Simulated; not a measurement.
# CoSi2 (Fm-3m) under biaxial strain in the (111) plane, part 2 of 3

Aim: how do the optical modes of CoSi2 (Fm-3m) shift and split under this strain?

DFT PBEsol, scalar-relativistic, plane waves, PAW; PAW set soft_1.

So far. Step 3 (Tight relaxation): The forces vanish by symmetry and the pressure is 0.000 GPa, within the tolerances set. The cell now holds 12.49 Å³/atom.

The database entry behind the starting cell differs from later determinations by our own check (0.1 to 0.3 % short, probably kX units), so it need not match the best structure at ambient conditions.

## Step 4: Zone-centre response at rest

The force constants come from the linear response of the density to a displacement.

The modes at rest are the reference of the series.

Contents of input.yaml:

```yaml
crystal:
  lattice:
    - [0.0, 2.6562750239, 2.6562750239]
    - [2.6562750239, 0.0, 2.6562750239]
    - [2.6562750239, 2.6562750239, 0.0]
  atoms:
    - { symbol: Si, position: [0.25, 0.25, 0.25] }
    - { symbol: Si, position: [0.75, 0.75, 0.75] }
    - { symbol: Co, position: [0.0, 0.0, 0.0] }
kpoints:
  mp_grid: { grid: [16, 16, 16] }
hamiltonian:
  xc: pbesol
  pseudopotentials: { kind: paw, paw: { folder: soft_1 }, xc_functional: pbe }
scf:
  occupations: { method: methfessel_paxton, width: 0.2 }
output:
  eigenvalues: true
phonons:
  method: dfpt
```

Command:

```bash
$ dft run input.yaml --threads 4 --pin off --max-ram 10240MiB --backend cpu --events-out ev --progress --plain --runs-dir out
```

Numbers of over 12 decimals in the logs are rounded to 6 here.

The log of the run:

```text
zone centre: on kpoints.mp_grid the ground state, and the responses unless they are solved on pairs of k-points, stand on 349 of the mesh's 4096 k-points, reduced under 8 symmetry operations, with k and −k counted as one. Each operation leaves every solved displacement unchanged or reverses it
[...]
Crystal: 3 atoms, lattice volume = 37.484 Å³
Basis set: ecut = 420 eV, 725 PW (Γ), exchange–correlation on 54×54×54 points (8 copies of the dense FFT grid, shifted against one another)
Bands: 17, of which v1, the nominal top of the filled ones, is band 13 counted from 1 (12 counted from 0)
Symmetry: 48 space group operations
k-points: 349 of 4096 (irreducible under 8 space group operations, time reversal used)
[...]
SCF iter   1: F=—  HF=-6338.951559 eV  |F-HF|=—  |Δ(HF+E_count)|=         —  Δρ=1.38e-1  dr2=7.97e0  ethr=3.10e-3  ⟨swp⟩=5.1  Hψ=30141  notcnv=0
[...]
SCF iter  10: F=-6337.721802 eV  HF=-6337.721802 eV  |F-HF|=2.73e-12  |Δ(HF+E_count)|=  9.82e-11  S|Δr|=    0.00e0  Δρ=1.84e-7  dr2=6.20e-12  ethr=1.00e-12  ⟨swp⟩=5.8  Hψ=32306  notcnv=0
SCF 1 converged in 10 iterations: F = -6337.721802 eV  dr2 = 6.20e-12
[...]
DFPT response loops at Γ: preconditioner auto → Kerker (q_TF=auto, 2.550 Å⁻¹) (partly filled bands, converged f_vac=0.000); β = 1.00, the filter's whole step (`scf.mixing.beta` (0.50) is not read by the response loops under this deck's `scf.mixing.preconditioner`; to damp them name `kerker` or `kerker_dos`, under which they read `scf.mixing.beta`, and type it under 1.00, their step now; both keys bind the ground state too); Broyden in place of MSR1
SCF converged after 10 iterations
[...]
Free energy (F): -6337.721802 eV
[...]
Internal energy: -6337.722592 eV  (E = F + TS)
E sigma→0 (E₀):  -6337.721999 eV
Entropy (-TS):   0.000790 eV (0.263 meV/atom)
Fermi energy:    13.149055 eV
[...]
--- Band table (eV; the first three rows and the last of 349) ---
  k-point 0: bands = [... 9 lower, 11.1818, 14.1845, 16.5918, 16.5918, 16.5918, 16.7103, 16.7103, 16.7103]
  k-point 1: bands = [... 9 lower, 11.1625, 14.2303, 15.5222, 16.0738, 16.0738, 17.2576, 17.2576, 17.8328]
  k-point 2: bands = [... 9 lower, 11.1135, 13.9190, 15.0012, 15.5197, 15.5197, 17.7116, 17.7116, 18.4571]
  k-point 348: bands = [... 9 lower, 10.7892, 11.1326, 11.6582, 12.4727, 16.9269, 16.9269, 18.9635, 19.8477]
--- Phonons (Γ-DFPT): 2 representative perturbations + reference, on 349 of 4096 k-points (Σ response iterations 6) ---
  k mesh reduced under 8 symmetry operations, with k and −k counted as one. Each operation leaves every solved displacement unchanged or reverses it
  ASR residual: 2.900e-5 → 0.000e0 eV/Å²; symmetrization residual: 4.903e-7 eV/Å²
  ASR residual per site (eV/Å²): 2.90e-5 2.90e-5 3.29e-6
  Γ frequencies (cm⁻¹): 0.00 0.00 0.00 342.06 342.06 342.06 343.22 343.22 343.22
  non-analytic LO–TO correction: not included (Born effective charges unavailable; polar crystals: no LO–TO splitting at Γ)
```

Wall time 59 s (4 threads of Intel Xeon at 2.50GHz (Skylake/Cascade Lake), shared host); peak memory 0.93 GiB.

This step gave:

```
sum-rule residual before enforcement                    : 2.90e-5 eV/Å²
point group                                             : m-3m
highest optical mode at the zone centre (no LO-TO term) : 343.2 cm⁻¹
lowest optical zone-centre mode                         : 342.1 cm⁻¹
```

Patterns of degenerate modes are one choice out of their space. Modes at Γ, with each element's share of the kinetic energy:

| mode | frequency (cm⁻¹) | symmetry | Si % | Co % |
| --- | --- | --- | --- | --- |
| 1 | 0.0 | acoustic | 49 | 51 |
| 2 | 0.0 | acoustic | 49 | 51 |
| 3 | 0.0 | acoustic | 49 | 51 |
| 4 | 342.1 | T2g | 100 | 0 |
| 5 | 342.1 | T2g | 100 | 0 |
| 6 | 342.1 | T2g | 100 | 0 |
| 7 | 343.2 | T1u | 51 | 49 |
| 8 | 343.2 | T1u | 51 | 49 |
| 9 | 343.2 | T1u | 51 | 49 |

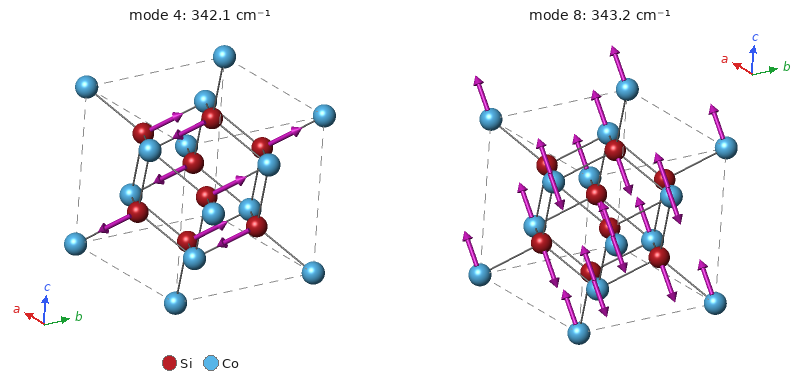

Displacement patterns of modes 4 and 8 at Γ; arrows are exaggerated. Some periodic images of atoms are drawn too.

Before it was imposed, the acoustic sum rule was missed by 2.9e-5 eV/Å². Small misses are needed for a sound result but don't prove that mesh and cutoff are converged. The lowest optical mode is real, 342 cm⁻¹.

## Step 5: A member of the series: biaxial strain of +4 % in the (111) plane

The cell takes a biaxial strain of +4 % in the (111) plane. The strained lengths are held, while the rest of the cell and the atoms relax.

input.yaml, the sections that differ from step 4:

```yaml
crystal:
  lattice:
    - [-0.1088946344, 2.6536313905, 2.6536313905]
    - [2.6536313905, -0.1088946344, 2.6536313905]
    - [2.6536313905, 2.6536313905, -0.1088946344]
  atoms:
    - { symbol: Si, position: [0.2551314109, 0.2551314109, 0.2551314109] }
    - { symbol: Si, position: [0.7448685891, 0.7448685891, 0.7448685891] }
    - { symbol: Co, position: [0.0, 0.0, 0.0] }
  conventional_axes: [[-1, 1, 0], [0, -1, 1], [1, 1, 1]]
output:
  forces: true
  stress: true
  eigenvalues: true
relax:
  adjacent_minimum: "off"
  f_tol: 0.001
  max_steps: 60
  cell: { stress_tol: 0.01, fix: [a, b, gamma] }
# kpoints, hamiltonian, scf: as in step 4
# phonons: removed
```

The log of the run:

```text
[...]
Crystal: 3 atoms, lattice volume = 39.672 Å³
Basis set: ecut = 420 eV, 779 PW (Γ), exchange–correlation on 54×54×54 points (8 copies of the dense FFT grid, shifted against one another)
Bands: 17, of which v1, the nominal top of the filled ones, is band 13 counted from 1 (12 counted from 0)
Symmetry: 12 space group operations
[...]
k-points: 417 of 4096
[...]
--- Relaxed structure (5 steps of the walk, 5 accepted, 1 SCFs on fresh bases) ---
[...]
cell:  # Å, volume = 39.4268 Å³
    - [-0.119586, 2.642940, 2.642940]
    - [2.642940, -0.119586, 2.642940]
    - [2.642940, 2.642940, -0.119586]
  atoms:
    - { symbol: Si, position: [0.256692, 0.256692, 0.256692] }
    - { symbol: Si, position: [0.743308, 0.743308, 0.743308] }
    - { symbol: Co, position: [-1.3137064936144888e-19, 0, 0] }
[key lines of the parts left out:]
SCF converged after 6 iterations
Free energy (F): -6337.596826 eV
Fermi energy:    12.373864 eV
P = ⅓ Tr σ = -8.5648 GPa (-85.648 kbar)
```

Wall time 72 s (4 threads); peak memory 0.59 GiB; 3 min of CPU time.

The steps of the relaxation:

| step | energy less that of the first step (eV) | largest force component (eV/Å) | pressure (GPa) | volume (Å³) |
| --- | --- | --- | --- | --- |
| 1 | 0.0000 | 0.0508 | -9.50 | 39.67 |
| 2 | -0.0017 | 0.0333 | -8.92 | 39.52 |
| 3 | -0.0022 | 0.0057 | -8.52 | 39.42 |
| 4 | -0.0022 | 0.0005 | -8.56 | 39.43 |
| 5 | -0.0022 | 0.0000 | -8.57 | 39.43 |
| 6* | -0.0022 | 0.0000 | -8.56 | 39.43 |

Relaxation steps marked * repeat the geometry before them on a plane-wave basis chosen anew for their cell, so energy and pressure can jump there.

The run keeps the 12 symmetry operations that it works with, so distortions that break them were not tested.

| conventional cell, symmetrised | before | after | change |
| --- | --- | --- | --- |
| a (Å) | 3.907 | 3.907 | -0.0 % |
| b (Å) | 3.907 | 3.907 | -0.0 % |
| c (Å) | 9.004 | 8.948 | -0.6 % |
| volume (Å³/atom) | 13.22 | 13.14 | -0.6 % |

The atoms that moved most (Å, as changes of fractional coordinates times the final cell):

| atom | dx | dy | dz | length |
| --- | --- | --- | --- | --- |
| Si1 | 0.008 | 0.008 | 0.008 | 0.014 |
| Si2 | -0.008 | -0.008 | -0.008 | 0.014 |

The relaxed structure:

```xyz
3
Lattice="-0.1196 2.6429 2.6429 2.6429 -0.1196 2.6429 2.6429 2.6429 -0.1196" Properties=species:S:1:pos:R:3 pbc="T T T"
Si    1.3261    1.3261    1.3261
Si    3.8401    3.8401    3.8401
Co    0.0000    0.0000    0.0000
```

Numbers from this step:

```yaml
pressure: -8.565 GPa
volume_per_atom: 13.14 Å³
```

The largest force component left is 0.025 meV/Å.

## Step 6: Zone-centre modes of the member: biaxial strain of +4 % in the (111) plane

The zone-centre modes follow for biaxial strain of +4 % in the (111) plane.

input.yaml, the sections that differ from step 5:

```yaml
crystal:
  lattice:
    - [-0.1195858578, 2.6429401671, 2.6429401671]
    - [2.6429401671, -0.1195858578, 2.6429401671]
    - [2.6429401671, 2.6429401671, -0.1195858578]
  atoms:
    - { symbol: Si, position: [0.2566917678, 0.2566917678, 0.2566917678] }
    - { symbol: Si, position: [0.7433082322, 0.7433082322, 0.7433082322] }
    - { symbol: Co, position: [0.0, 0.0, 0.0] }
output:
  eigenvalues: true
phonons:
  method: dfpt
# kpoints, hamiltonian, scf: as in step 5
# relax: removed
```

The log of the run:

```text
[...]
Crystal: 3 atoms, lattice volume = 39.427 Å³
Basis set: ecut = 420 eV, 765 PW (Γ), exchange–correlation on 50×50×50 points (8 copies of the dense FFT grid, shifted against one another)
Bands: 17, of which v1, the nominal top of the filled ones, is band 13 counted from 1 (12 counted from 0)
Symmetry: 12 space group operations
k-points: 1098 of 4096 (irreducible under 2 space group operations, time reversal used)
[...]
SCF iter   1: F=—  HF=-6338.902723 eV  |F-HF|=—  |Δ(HF+E_count)|=         —  Δρ=1.43e-1  dr2=8.99e0  ethr=3.10e-3  ⟨swp⟩=5.2  Hψ=94923  notcnv=0
[...]
SCF iter  12: F=-6337.596826 eV  HF=-6337.596826 eV  |F-HF|=9.09e-13  |Δ(HF+E_count)|=    0.00e0  S|Δr|=    0.00e0  Δρ=4.31e-8  dr2=5.34e-13  ethr=1.00e-12  ⟨swp⟩=5.7  Hψ=76968  notcnv=0
SCF 1 converged in 12 iterations: F = -6337.596826 eV  dr2 = 5.34e-13
[...]
SCF converged after 12 iterations
[...]
Free energy (F): -6337.596826 eV
[...]
Internal energy: -6337.596992 eV  (E = F + TS)
E sigma→0 (E₀):  -6337.596867 eV
Entropy (-TS):   0.000166 eV (0.055 meV/atom)
Fermi energy:    12.373864 eV
[...]
--- Band table (eV; the first three rows and the last of 1098) ---
  k-point 0: bands = [... 9 lower, 10.5534, 12.6936, 15.3263, 15.3263, 15.4666, 15.4666, 16.0094, 16.9046]
  k-point 1: bands = [... 9 lower, 10.5388, 12.7590, 14.3778, 14.8335, 15.6314, 15.9899, 16.6737, 17.0839]
  k-point 2: bands = [... 9 lower, 10.5031, 12.6818, 13.7160, 14.2912, 15.2953, 16.5741, 16.7704, 17.5198]
  k-point 1097: bands = [... 9 lower, 10.8898, 10.8898, 11.6711, 11.6711, 14.0976, 15.2867, 15.2867, 16.1751]
[...]
ASR residual: 1.707e-6 → 0.000e0 eV/Å²; symmetrization residual: 3.917e-7 eV/Å²
  ASR residual per site (eV/Å²): 1.29e-6 1.29e-6 1.71e-6
  Γ frequencies (cm⁻¹): 0.00 0.00 0.00 291.29 291.29 294.19 294.19 328.17 335.12
[...]
```

Wall time 2.5 min (4 threads); peak memory 2.2 GiB; 6.4 min of CPU time.

This step gave:

| Item | Value |
| --- | --- |
| sum-rule residual before enforcement | 1.71e-6 eV/Å² |
| point group | -3m |
| highest optical mode at the zone centre (no LO-TO term) | 335.1 cm⁻¹ |
| lowest optical zone-centre mode | 291.3 cm⁻¹ |

Patterns of degenerate modes are one choice out of their space. Modes at Γ, with each element's share of the kinetic energy:

| mode | frequency (cm⁻¹) | symmetry | Si % | Co % |
| --- | --- | --- | --- | --- |
| 1 | 0.0 | acoustic | 49 | 51 |
| 2 | 0.0 | acoustic | 49 | 51 |
| 3 | 0.0 | acoustic | 49 | 51 |
| 4 | 291.3 | Eu | 51 | 49 |
| 5 | 291.3 | Eu | 51 | 49 |
| 6 | 294.2 | Eg | 100 | 0 |
| 7 | 294.2 | Eg | 100 | 0 |
| 8 | 328.2 | A1g | 100 | 0 |
| 9 | 335.1 | A2u | 51 | 49 |

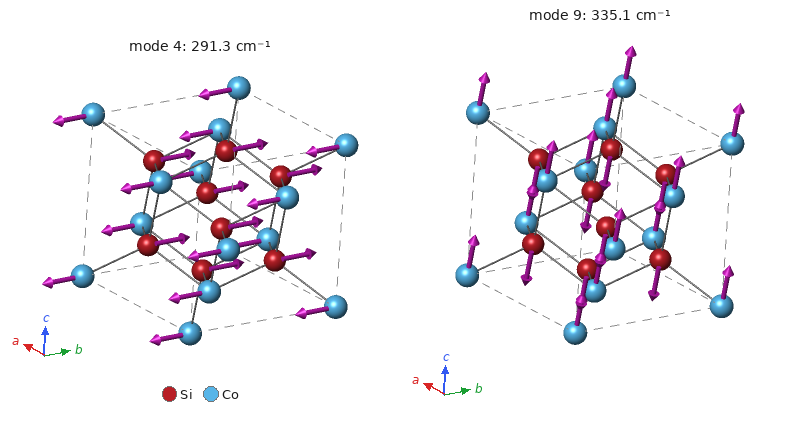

Displacement patterns of modes 4 and 9 at Γ; arrows are exaggerated. Some periodic images of atoms are drawn too.

The lowest optical mode is real, 291 cm⁻¹, and the highest lies at 335.1 cm⁻¹.

Between step 4 and this run (strain 4 %) the value for the highest optical mode at the zone centre (no LO-TO term) moves from 343 cm⁻¹ to 335 cm⁻¹ (-2 %).

## Step 7: A member of the series: biaxial strain of -4 % in the (111) plane

The cell takes a biaxial strain of -4 % in the (111) plane. The strained lengths are held, while the rest of the cell and the atoms relax.

input.yaml, the sections that differ from step 6:

```yaml
crystal:
  lattice:
    - [0.1213117435, 2.6713357665, 2.6713357665]
    - [2.6713357665, 0.1213117435, 2.6713357665]
    - [2.6713357665, 2.6713357665, 0.1213117435]
  atoms:
    - { symbol: Si, position: [0.2443116314, 0.2443116314, 0.2443116314] }
    - { symbol: Si, position: [0.7556883686, 0.7556883686, 0.7556883686] }
    - { symbol: Co, position: [0.0, 0.0, 0.0] }
  conventional_axes: [[-1, 1, 0], [0, -1, 1], [1, 1, 1]]
output:
  forces: true
  stress: true
  eigenvalues: true
relax:
  adjacent_minimum: "off"
  f_tol: 0.001
  max_steps: 60
  cell: { stress_tol: 0.01, fix: [a, b, gamma] }
# kpoints, hamiltonian, scf: as in step 6
# phonons: removed
```

The log of the run:

```text
[...]
Crystal: 3 atoms, lattice volume = 35.530 Å³
Basis set: ecut = 420 eV, 683 PW (Γ), exchange–correlation on 54×54×54 points (8 copies of the dense FFT grid, shifted against one another)
Bands: 17, of which v1, the nominal top of the filled ones, is band 13 counted from 1 (12 counted from 0)
Symmetry: 12 space group operations
[...]
k-points: 417 of 4096
[...]
--- Relaxed structure (4 steps of the walk, 4 accepted, 1 SCFs on fresh bases) ---
[...]
cell:  # Å, volume = 35.9702 Å³
    - [0.143866, 2.693890, 2.693890]
    - [2.693890, 0.143866, 2.693890]
    - [2.693890, 2.693890, 0.143866]
  atoms:
    - { symbol: Si, position: [0.242081, 0.242081, 0.242081] }
    - { symbol: Si, position: [0.757919, 0.757919, 0.757919] }
    - { symbol: Co, position: [-1.15896812042925e-19, 3.9431116844973764e-19, -1.7258658765322072e-19] }
[key lines of the parts left out:]
SCF converged after 7 iterations
Free energy (F): -6337.590442 eV
Fermi energy:    13.898176 eV
P = ⅓ Tr σ = 9.1727 GPa (91.727 kbar)
```

Wall time 59 s (4 threads); peak memory 0.57 GiB.

Step by step:

| step | energy less that of the first step (eV) | largest force component (eV/Å) | pressure (GPa) | volume (Å³) |
| --- | --- | --- | --- | --- |
| 1 | 0.0000 | 0.0711 | 12.00 | 35.53 |
| 2 | -0.0033 | 0.0600 | 10.92 | 35.69 |
| 3 | -0.0059 | 0.0011 | 9.30 | 35.95 |
| 4 | -0.0059 | 0.0004 | 9.17 | 35.97 |
| 5* | -0.0061 | 0.0005 | 9.17 | 35.97 |

Relaxation steps marked * repeat the geometry before them on a plane-wave basis chosen anew for their cell, so energy and pressure can jump there.

The run keeps the 12 symmetry operations that it works with, so distortions that break them were not tested.

| conventional cell, symmetrised | before | after | change |
| --- | --- | --- | --- |
| a (Å) | 3.606 | 3.606 | +0.0 % |
| b (Å) | 3.606 | 3.606 | +0.0 % |
| c (Å) | 9.464 | 9.581 | +1.2 % |
| volume (Å³/atom) | 11.84 | 11.99 | +1.2 % |

The atoms that moved most (Å, as changes of fractional coordinates times the final cell):

| atom | dx | dy | dz | length |
| --- | --- | --- | --- | --- |
| Si1 | -0.012 | -0.012 | -0.012 | 0.021 |
| Si2 | 0.012 | 0.012 | 0.012 | 0.021 |

Final coordinates:

```xyz
3
Lattice="0.1439 2.6939 2.6939 2.6939 0.1439 2.6939 2.6939 2.6939 0.1439" Properties=species:S:1:pos:R:3 pbc="T T T"
Si    1.3391    1.3391    1.3391
Si    4.1925    4.1925    4.1925
Co    0.0000    0.0000    0.0000
```

Numbers from this step:

```yaml
pressure: 9.173 GPa
volume_per_atom: 11.99 Å³
```

The largest force component left is 0.45 meV/Å.

[end of part 2 of 3]

[Logs are printed without paths, hosts, clocks, repeated set-up lines and the standing remarks that a program may print on its own settings, such as how far it seeks lower states.]

[Hosts, paths, dates, database ids (printed as entryN), source tags and the programs' standing remarks are cut or masked in the printed files.]
